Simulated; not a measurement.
# Fe on the B site in BP: how the atoms around it move

Fe on the B site in BP, a crystal with space group F4̄3m: neutral, in a supercell of 54 atoms whose total spin moment was set to 3 μB. The atoms were relaxed with r²SCAN.

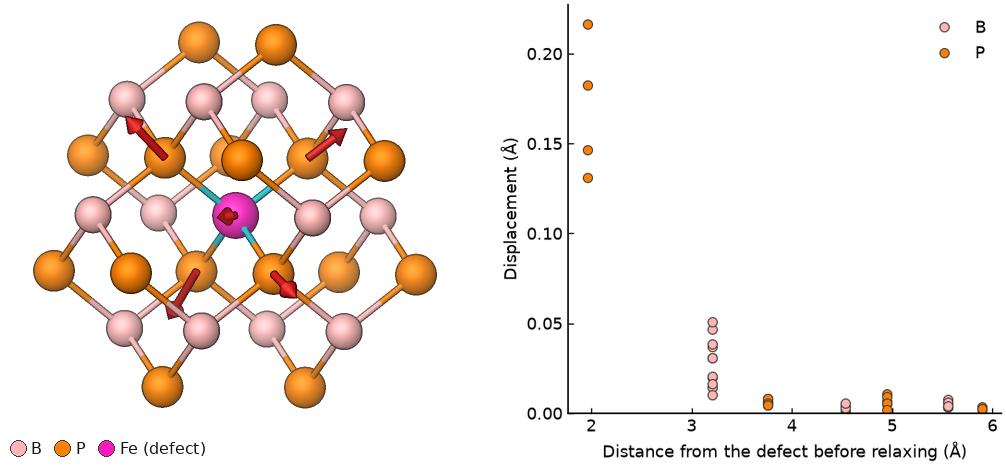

Left: the surroundings of the defect before relaxing, with arrows 7 times as long as the displacements. Right: how far each other atom moves.

The nearest neighbours of the Fe atom are four P. Their distance from it grows from 1.96 to 2.13 Å on average. The largest displacement of another atom is 0.22 Å; beyond 4.8 Å, half the shortest distance between a defect and its periodic image, no atom moves by more than 0.02 Å.

The run (relaxation of atoms, r2SCAN, spin-polarised, FeB26P27, 54 atoms, k-mesh 2×2×2, cutoff 500 eV) took 18 min on 4 threads of Arm Neoverse N1, shared host.
